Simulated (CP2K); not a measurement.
## Electronic structure of SrVO$_{3}$ in real space

The calculation's input:

```
&GLOBAL
  PROJECT srvo3_scf
  RUN_TYPE ENERGY_FORCE
  PRINT_LEVEL LOW
&END GLOBAL
&FORCE_EVAL
  METHOD QS
  STRESS_TENSOR ANALYTICAL
  &DFT
    BASIS_SET_FILE_NAME BASIS_MOLOPT_UZH
    POTENTIAL_FILE_NAME POTENTIAL_UZH
    UKS T
    MULTIPLICITY 6
    &MGRID
      CUTOFF 600
      REL_CUTOFF 60
      NGRIDS 5
    &END MGRID
    &QS
      METHOD GPW
      EPS_DEFAULT 1.0E-10
    &END QS
    &KPOINTS
      SCHEME MONKHORST-PACK 7 7 7
      GAMMA_CENTERED T
      SYMMETRY T
      SYMMETRY_BACKEND SPGLIB
    &END KPOINTS
    &SCF
      SCF_GUESS ATOMIC
      EPS_SCF 1.0E-6
      MAX_SCF 150
      ADDED_MOS 19 24
      CHOLESKY OFF
      EPS_EIGVAL 1.0E-7
      &DIAGONALIZATION ON
        ALGORITHM STANDARD
      &END DIAGONALIZATION
      &MIXING ON
        METHOD PULAY_MIXING
        ALPHA 0.4
        BETA 1.5
        NBUFFER 6
      &END MIXING
      &SMEAR ON
        METHOD FERMI_DIRAC
        ELECTRONIC_TEMPERATURE [K] 580.226
      &END SMEAR
    &END SCF
    &XC
      &XC_FUNCTIONAL
        &PBE
          PARAMETRIZATION PBESOL
        &END PBE
      &END XC_FUNCTIONAL
    &END XC
    &PRINT
      &KPOINTS ON
      &END KPOINTS
      &MULLIKEN ON
      &END MULLIKEN
      &MO ON
        ENERGIES T
        OCCUPATION_NUMBERS T
        &EACH
          QS_SCF 0
        &END EACH
        ADD_LAST NUMERIC
      &END MO
      &LOWDIN ON
      &END LOWDIN
      &HIRSHFELD ON
        SHAPE_FUNCTION DENSITY
      &END HIRSHFELD
      &E_DENSITY_CUBE ON
        STRIDE 2
      &END E_DENSITY_CUBE
      &V_HARTREE_CUBE ON
        STRIDE 2
      &END V_HARTREE_CUBE
      &ELF_CUBE ON
        STRIDE 2
      &END ELF_CUBE
    &END PRINT
  &END DFT
  &SUBSYS
    &CELL
      ABC 3.8409000000 3.8409000000 3.8409000000
      ALPHA_BETA_GAMMA 90.0000000000 90.0000000000 90.0000000000
      PERIODIC XYZ
    &END CELL
    &COORD
      SCALED
      Sr  0.5000000000 0.5000000000 0.5000000000
      V   0.0000000000 0.0000000000 0.0000000000
      O   0.0000000000 0.0000000000 0.5000000000
      O   0.0000000000 0.5000000000 0.0000000000
      O   0.5000000000 0.0000000000 0.0000000000
    &END COORD
    &KIND Sr
      BASIS_SET TZVP-MOLOPT-PBE-GTH-q10
      POTENTIAL GTH-PBE-q10
    &END KIND
    &KIND V
      BASIS_SET TZVP-MOLOPT-PBE-GTH-q13
      POTENTIAL GTH-PBE-q13
      MAGNETIZATION 3.5
    &END KIND
    &KIND O
      BASIS_SET TZVP-MOLOPT-PBE-GTH-q6
      POTENTIAL GTH-PBE-q6
    &END KIND
    &PRINT
      &ATOMIC_COORDINATES ON
      &END ATOMIC_COORDINATES
      &CELL ON
      &END CELL
    &END PRINT
  &END SUBSYS
  &PRINT
    &FORCES ON
    &END FORCES
    &STRESS_TENSOR ON
    &END STRESS_TENSOR
  &END PRINT
&END FORCE_EVAL
```

Launched as:

```sh
OMP_NUM_THREADS=1 mpirun -n 3 cp2k.psmp -i srvo3_scf.inp -o srvo3_scf.out
```

Below, planes, directions and counts refer to the conventional cell (a = 3.84 Å, b = 3.84 Å, c = 3.84 Å, α = 90.00°, β = 90.00°, γ = 90.00°).

Space group Pm-3m; computed pressure about −2 GPa in this cell; spin-polarised, but the moments vanished.

Computed with CP2K, Kohn-Sham DFT of a periodic cell, PBEsol, GTH-PBE with UZH-TZVP basis.

The density is the valence pseudo-density of a pseudopotential calculation; it isn't the true density close to the nuclei.

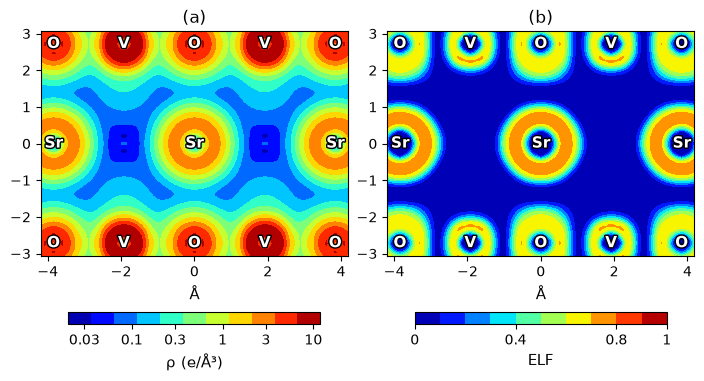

Figure 1. (a) valence pseudo-density; (b) electron localisation function of the up spins on the (11̄0) plane of the conventional cell.

**What does the map show?**

- The section cuts through Sr, V and O sites.
- V–O (1.92 Å): ρ is about 0.63 e/Å³ halfway; the ELF peaks at about 0.70 in the valence shell of O, 0.5 Å from its nucleus, and is about 0.10 at the midpoint.
- Sr–O (2.72 Å): the density is about 0.16 e/Å³ at the midpoint; the ELF is about 0 at the midpoint.
- Between the atoms the lowest density in this plane is 0.03 e/Å³.
- The features right at Sr and V lie inside the core regions, where the map follows smoothed inner orbitals and isn't to be read closely.

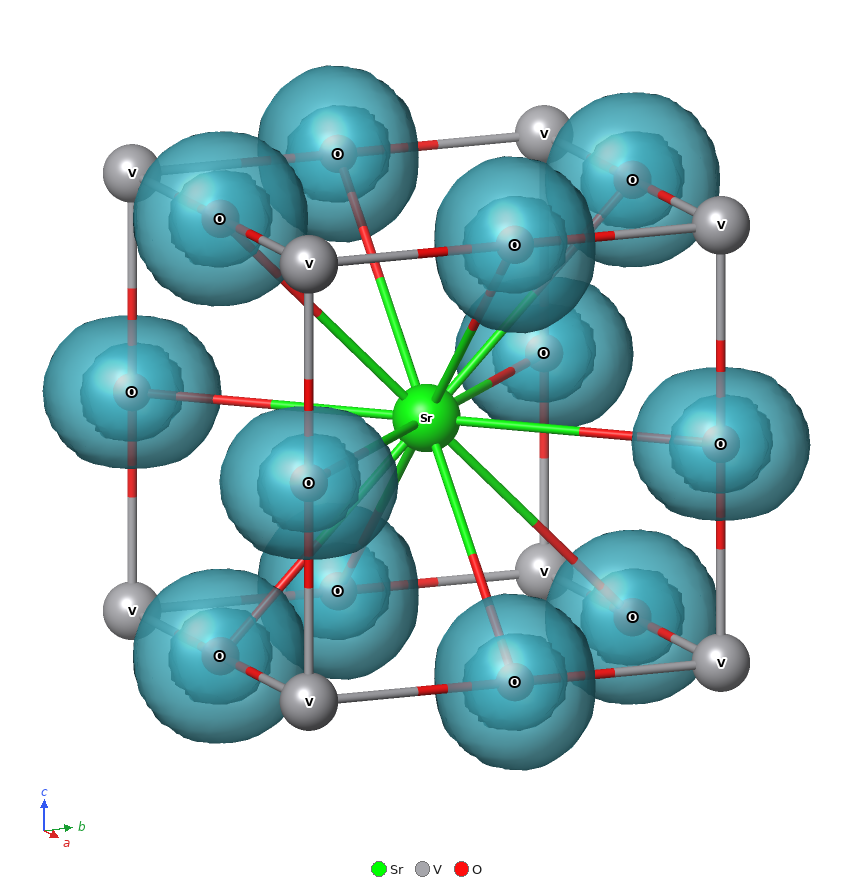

Figure 2. Isosurface of the electron localisation function of the up spins at 0.6 (cyan), seen slightly off an axis. Only the valence region is drawn (cores and ρ < 0.01 e/Å³ removed). Sticks mark near contacts.

**What do the ELF domains correspond to?**

The ELF exceeds this value in three regions wrapped around O (the valence shell of each), counted in one cell of 5 atoms. Regions shared between cells count once.

Time and hardware: the PBEsol single point behind this (5 atoms in its input) took 3 min of wall time on 3 MPI ranks of Arm Neoverse V2. The host was shared with other jobs, which can slow a run.
